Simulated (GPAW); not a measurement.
# Ti2B: what the settings do to the optical spectrum

How far do the settings move the optical read-outs of Ti2B?

Program: GPAW 26.7.0. Level of theory: DFT, PBE, plane-wave PAW (GPAW data sets), scalar-relativistic, RPA, optical limit. Results are calculated unless marked as measured.

## Step 1: The structure

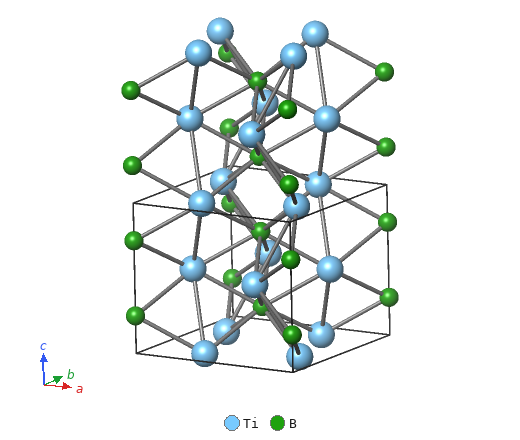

Start, viewed slightly off an axis; titanium blue, boron green. 1×1×2 cells are drawn. This picture shows the conventional cell, with its axes. Some periodic images of atoms are drawn too.

## Step 2: Ground state

The self-consistent density comes first; it also tells whether there is a gap, which decides the occupations and the need for a Drude term.

This step: DFT, PBE, plane-wave PAW (GPAW data sets), scalar-relativistic, ground state (GPAW 26.7.0).

gs.py reads:

```python
from ase import Atoms
from ase.dft.bandgap import bandgap
from gpaw import GPAW, PW, FermiDirac

atoms = Atoms(['Ti', 'Ti', 'Ti', 'Ti', 'B', 'B'],
              cell=[[-2.82906900, 2.82906900, 2.36826500],
                    [2.82906900, -2.82906900, 2.36826500],
                    [2.82906900, 2.82906900, -2.36826500]],
              scaled_positions=[[0.16440000, 0.33560000, 0.50000000],
                                [0.83560000, 0.66440000, 0.50000000],
                                [0.33560000, 0.83560000, 0.17120000],
                                [0.66440000, 0.16440000, 0.82880000],
                                [0.25000000, 0.25000000, 0.00000000],
                                [0.75000000, 0.75000000, 0.00000000]],
              pbc=[True, True, True])
atoms.calc = GPAW(mode=PW(450), xc='PBE', kpts={'size': (6, 6, 6), 'gamma': True},
                  occupations=FermiDirac(0.05), maxiter=150, txt='gs.txt')
print('energy (eV)', atoms.get_potential_energy())
print('Fermi level (eV)', atoms.calc.get_fermi_level())
print('valence electrons', atoms.calc.get_number_of_electrons())
print('gap (eV)', bandgap(atoms.calc, output=None)[0])
print('direct gap (eV)', bandgap(atoms.calc, direct=True, output=None)[0])
atoms.calc.write('gs.gpw')
```

Started as:

```console
OMP_NUM_THREADS=1 python gs.py
```

Numbers of over 12 decimals in the logs are rounded to 6 here.

Log:

```text
__  _  _
 | _ |_)|_||  |
 |__||  | ||/\| - 26.7.0

Versions:
  Python: 3.12.14
  ASE:    3.29.0
  Numpy:  2.5.5
  Scipy:  1.18.1
  Libxc:  7.0.0

Input parameters:
  mode=PW(ecut=450.000000),
  kpts=MonkhorstPack(size=(6, 6, 6), gamma=True),
  maxiter=150,
  occupations=Occupations(name='fermi-dirac', width=0.05, fixmagmom=False),
  xc=XC(name='PBE')

Diagonalizing LCAO Hamiltonian
Converting LCAO to pw mode

[...]
|          0 |       -47.095 |     2.000 |
|        ... |               |           |
|         19 |         6.641 |     2.000 |
|         20 |         7.209 |     2.000 |
[...]
|         34 |        12.480 |     0.000 |
|        ... |               |           |
|         36 |        12.929 |     0.000 |

No gap
No difference between direct/indirect transitions

--- standard output ---
energy (eV) -42.297346
Fermi level (eV) 9.033807
valence electrons 54.0
gap (eV) 0.0
direct gap (eV) 0.0
[key lines of the parts left out:]
Converged in 10 steps
Free energy:     -42.324403
dipole moment: (-8.713883, -8.713883, 7.294550)  # |e|*Ang
```

The job ended after 42 s (1 thread of Arm Neoverse V2, shared host; peak memory 0.21 GiB).

Read-outs, printed or worked out from the files:

| Quantity | Value |
| --- | --- |
| energy | -42.30 eV |
| Fermi energy | 9.034 eV |
| electrons | 54 |

There are states at the Fermi level within the smearing, so the occupations stay smeared and the carriers get a Drude term.

## Step 3: Bands for the response

At the fixed density, many empty bands are solved on the mesh of the response, since the spectrum sums over them.

This step: DFT, PBE, plane-wave PAW (GPAW data sets), scalar-relativistic, bands at fixed density (GPAW 26.7.0).

nscf.py reads:

```python
from ase.dft.bandgap import bandgap
from gpaw import GPAW, FermiDirac

calc = GPAW('gs.gpw').fixed_density(kpts={'size': (10, 10, 10), 'gamma': True}, nbands=67, convergence={'bands': 61},
                                    occupations=FermiDirac(0.05), txt='nscf.txt')
print('gap (eV)', bandgap(calc, output=None)[0])
print('direct gap (eV)', bandgap(calc, direct=True, output=None)[0])
calc.write('full.gpw', mode='all')
```

Started as:

```console
OMP_NUM_THREADS=1 python nscf.py
```

Log:

```text
Diagonalizing LCAO Hamiltonian
Converting LCAO to pw mode
convergence criteria:
- Maximum integral of absolute [eigenst]ate change: 4e-08 eV^2 / valence electron
maximum number of iterations: 150

SCF iterations
|iter     |      energy | eigst |  dens |
|iter:   1||             | +1.87 |       |
|iter:   2||             | +0.61 |       |
|iter:   3||             | -0.31 |       |
[...]
|iter:  10||             | -6.76 |       |
|iter:  11||             | -7.39 |       |
|iter:  12||             | -7.82c|       |
SCF steps: 12
  __  _  _
 | _ |_)|_||  |
 |__||  | ||/\| - 26.7.0

Versions:
  Python: 3.12.14
  ASE:    3.29.0
  Numpy:  2.5.5
  Scipy:  1.18.1
  Libxc:  7.0.0

Input parameters:
  mode=PW(ecut=450.000000),
  convergence={'bands': 61},
  gpts=array([24, 24, 24]),
  kpts=MonkhorstPack(size=(10, 10, 10), gamma=True),
  maxiter=150,
  nbands=67,
  occupations=Occupations(name='fermi-dirac', width=0.05, fixmagmom=False),
  parallel={},
  xc=XC(name='PBE')

--- standard output ---
gap (eV) 0.0
direct gap (eV) 0.0
```

Elapsed: 5.3 min, on 1 thread; peak memory 0.5 GiB.

## Step 4: Dielectric function, RPA

Transitions between filled and empty bands, summed over the zone, give the optical response, so mesh, band count and broadening shape it.

The induced potential is part of this response.

This step: DFT, PBE, plane-wave PAW (GPAW data sets), scalar-relativistic, RPA, optical limit (GPAW 26.7.0).

df.py reads:

```python
from gpaw.response.df import DielectricFunction

df = DielectricFunction('full.gpw', frequencies={'type': 'nonlinear', 'domega0': 0.03, 'omega2': 8},
                        ecut=50,
                        eta=0.05,
                        nbands=61,
                        rate=0.03,
                        txt='df.txt')
for direction in ['x', 'z']:
    df.get_dielectric_function(xc='RPA', direction=direction, filename=f'df_{direction}.csv')
```

Started as:

```console
OMP_NUM_THREADS=1 python df.py
```

Log:

```text
Using integrator: PointIntegrator
NonLinearFrequencyDescriptor(from 0.000 to 78.754 eV, 518 points)
Nonperiodic BCs:  [False False False]
Using integrator: PointIntegrator
NonLinearFrequencyDescriptor(from 0.000 to 78.754 eV, 518 points)
Nonperiodic BCs:  [False False False]
Using integrator: PointIntegrator

Calculating chi0 body with:
    Ground state adapter containing:
    Number of spins: 1
    Number of kpoints: 1000
    Number of irreducible kpoints: 144
    Number of completely occupied states: 22
    Number of partially occupied states: 30

[...]
Integral kind: spectral function wings

Calculating drude chi0 with:
    Number of frequency points:518
    Plasma frequency decay rate: 0.03 eV

    Ground state adapter containing:
    Number of spins: 1
    Number of kpoints: 1000
    Number of irreducible kpoints: 144
    Number of completely occupied states: 22
    Number of partially occupied states: 30

Symmetries of q_c:
    Direct symmetries (Uq -> q): 8
    Indirect symmetries (TUq -> q): 0
In total 8 allowed symmetries.

144 groups of equivalent kpoints. 85.6% reduction.

Integral kind: intraband
Plasma frequency:
[[3.53+0.j 0.  -0.j 0.  -0.j]
 [0.  +0.j 3.53+0.j 0.  +0.j]
 [0.  -0.j 0.  +0.j 4.95-0.j]]
```

Elapsed: 89 s, on 1 thread; peak memory 0.39 GiB.

This step gave:

```
centre of weight of the strongest loss peak in the window : 20.12 eV
```

The Im ε has structure finer than the step of the table below, so its rows give means over 2.5 eV, whole bins alone (the curve runs from 0.305 to 25.0 eV). Peaks (eV: height): E ∥ x 0.52: 72.5; E ∥ z 1.77: 18.5, 4.42: 13.0, 5.97: 11.5.

Sum at mesh points, not converged in k. Im ε against photon energy; means over each step:

```tsv
photon energy (eV)	E ∥ x	E ∥ z
2.5	14.3	12.1
5.0	10.0	9.98
7.5	4.12	5.18
10.0	2.63	2.44
12.5	2.10	1.84
15.0	1.20	1.01
17.5	0.515	0.469
20.0	0.268	0.251
22.5	0.218	0.112
```

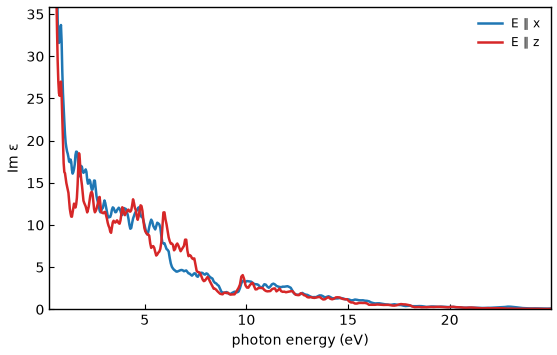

Im ε against photon energy.

## Step 5: Local-field cutoff, 130 eV

The size of the dielectric matrix is changed.

df.py reads:

```python
from gpaw.response.df import DielectricFunction

df = DielectricFunction('full.gpw', frequencies={'type': 'nonlinear', 'domega0': 0.03, 'omega2': 8},
                        ecut=130,
                        eta=0.05,
                        nbands=61,
                        rate=0.03,
                        txt='df.txt')
for direction in ['z']:
    df.get_dielectric_function(xc='RPA', direction=direction, filename=f'df_{direction}.csv')
```

Started as:

```console
OMP_NUM_THREADS=1 python df.py
```

Log:

```text
Using integrator: PointIntegrator
NonLinearFrequencyDescriptor(from 0.000 to 78.754 eV, 518 points)
Nonperiodic BCs:  [False False False]
Using integrator: PointIntegrator
NonLinearFrequencyDescriptor(from 0.000 to 78.754 eV, 518 points)
Nonperiodic BCs:  [False False False]
Using integrator: PointIntegrator

Calculating chi0 body with:
    Ground state adapter containing:
    Number of spins: 1
    Number of kpoints: 1000
    Number of irreducible kpoints: 144
    Number of completely occupied states: 22
    Number of partially occupied states: 30

[...]
Integral kind: spectral function wings

Calculating drude chi0 with:
    Number of frequency points:518
    Plasma frequency decay rate: 0.03 eV

    Ground state adapter containing:
    Number of spins: 1
    Number of kpoints: 1000
    Number of irreducible kpoints: 144
    Number of completely occupied states: 22
    Number of partially occupied states: 30

Symmetries of q_c:
    Direct symmetries (Uq -> q): 8
    Indirect symmetries (TUq -> q): 0
In total 8 allowed symmetries.

144 groups of equivalent kpoints. 85.6% reduction.

Integral kind: intraband
Plasma frequency:
[[3.53+0.j 0.  -0.j 0.  -0.j]
 [0.  +0.j 3.53+0.j 0.  +0.j]
 [0.  -0.j 0.  +0.j 4.95-0.j]]
```

The job ended after 2.1 min (1 thread; peak memory 2 GiB).

Read-outs, printed or worked out from the files:

```
centre of weight of the main loss peak, E along z : 20.14 eV
```

The Im ε has structure finer than the step of the table below, so its rows give means over 2 eV, whole bins alone (the curve runs from 0.305 to 25.0 eV). Peaks (eV: height): base run 1.8: 18.5, 4.4: 13.0, 6.0: 11.5; local-field cutoff, 130 eV 1.8: 18.0, 4.4: 11.9, 6.0: 11.1.

The runs together. The Im ε by photon energy; means over each step:

```tsv
photon energy (eV)	base run	local-field cutoff, 130 eV
2	13.2	12.9
4	11.1	10.3
6	8.06	7.80
8	3.90	3.90
10	2.53	2.48
12	2.04	2.03
14	1.33	1.32
16	0.658	0.660
18	0.415	0.422
20	0.257	0.257
22	0.137	0.135
```

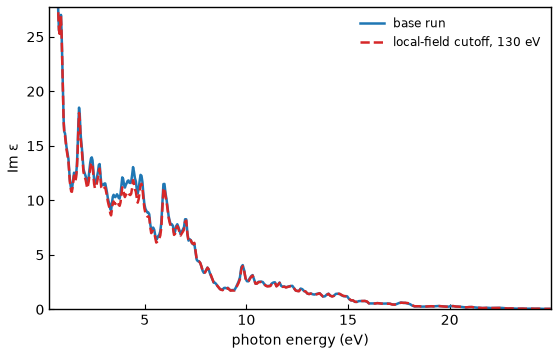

Im ε, plotted against photon energy.

## Step 6: Broadening, 0.02 eV

The broadening is typed; it stands in for lifetimes and for the finite mesh, and it sets peak heights.

df.py reads:

```python
from gpaw.response.df import DielectricFunction

df = DielectricFunction('full.gpw', frequencies={'type': 'nonlinear', 'domega0': 0.03, 'omega2': 8},
                        ecut=50,
                        eta=0.02,
                        nbands=61,
                        rate=0.03,
                        txt='df.txt')
for direction in ['x']:
    df.get_dielectric_function(xc='RPA', direction=direction, filename=f'df_{direction}.csv')
```

Started as:

```console
OMP_NUM_THREADS=1 python df.py
```

Log:

```text
Using integrator: PointIntegrator
NonLinearFrequencyDescriptor(from 0.000 to 78.754 eV, 518 points)
Nonperiodic BCs:  [False False False]
Using integrator: PointIntegrator
NonLinearFrequencyDescriptor(from 0.000 to 78.754 eV, 518 points)
Nonperiodic BCs:  [False False False]
Using integrator: PointIntegrator

Calculating chi0 body with:
    Ground state adapter containing:
    Number of spins: 1
    Number of kpoints: 1000
    Number of irreducible kpoints: 144
    Number of completely occupied states: 22
    Number of partially occupied states: 30

[...]
Integral kind: spectral function wings

Calculating drude chi0 with:
    Number of frequency points:518
    Plasma frequency decay rate: 0.03 eV

    Ground state adapter containing:
    Number of spins: 1
    Number of kpoints: 1000
    Number of irreducible kpoints: 144
    Number of completely occupied states: 22
    Number of partially occupied states: 30

Symmetries of q_c:
    Direct symmetries (Uq -> q): 8
    Indirect symmetries (TUq -> q): 0
In total 8 allowed symmetries.

144 groups of equivalent kpoints. 85.6% reduction.

Integral kind: intraband
Plasma frequency:
[[3.53+0.j 0.  -0.j 0.  -0.j]
 [0.  +0.j 3.53+0.j 0.  +0.j]
 [0.  -0.j 0.  +0.j 4.95-0.j]]
```

The job ended after 92 s (1 thread; peak memory 0.39 GiB).

The Im ε has structure finer than the step of the table below, so its rows give means over 1 eV, whole bins alone (the curve runs from 0.305 to 25.0 eV). Peaks (eV: height): base run 0.5: 72.5; broadening, 0.02 eV 0.5: 92.2.

The runs together. The Im ε by photon energy; means over each step:

```tsv
photon energy (eV)	base run	broadening, 0.02 eV
1	29.9	30.4
2	16.2	16.3
3	12.3	12.3
4	11.2	11.3
5	10.5	10.6
6	7.56	7.60
7	4.42	4.38
8	3.95	3.96
9	2.17	2.11
10	3.00	3.02
11	2.81	2.82
12	2.47	2.47
13	1.65	1.64
14	1.46	1.46
15	1.20	1.20
16	0.914	0.911
17	0.598	0.592
18	0.418	0.411
19	0.330	0.325
20	0.281	0.279
21	0.197	0.192
22	0.194	0.190
23	0.268	0.271
24	0.123	0.119
```

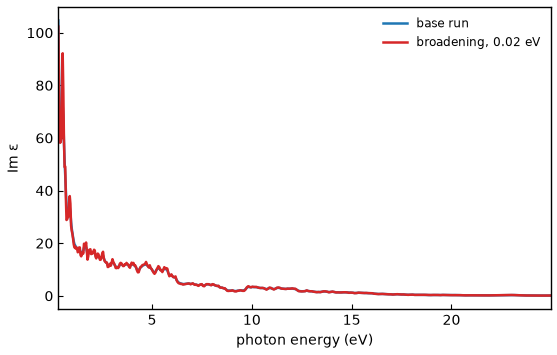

Im ε against photon energy.

The centre of weight of the strongest loss peak stays at 20.1 eV, at about the same cost with the bands' step included (this step alone took 92 s, against 89 s). The two runs hold different numbers of directions, so their times don't compare closely.

## Step 7: Summary of results

| Item | Value |
| --- | --- |
| centre of weight of the strongest loss peak in the window, first axis | 20.1 eV |

In words: The centre of weight of the loss peak changes by under 1 % in “broadening, 0.02 eV”. The carriers' damping of 0.03 eV is typed, not computed; it shapes the response at the lowest energies. In this version of GPAW the matrix elements of the optical limit are incomplete, which can lower ε − 1 by up to a tenth where first-row anions or d states rule, and shift it by more in d metals. GPAW's carrier term has the form −ωp²/(ω + i·rate)², which damps like twice the rate and fails at low energy, so the curves leave the lowest energies out. In the base run the sum runs over mesh points 0.17 Å⁻¹ apart with no interpolation, so peaks are partly noise of the mesh, and the Drude plasma energy, a sum over the Fermi surface, isn't converged.

[Machine, clock and banner lines and Python warnings are left out of the logs.]

[Logs are printed without paths, hosts, clocks, repeated set-up lines and the standing remarks that a program may print on its own settings, such as how far it seeks lower states.]

[Hosts, paths, dates, database ids (printed as entryN), source tags and the programs' standing remarks are cut or masked in the printed files.]
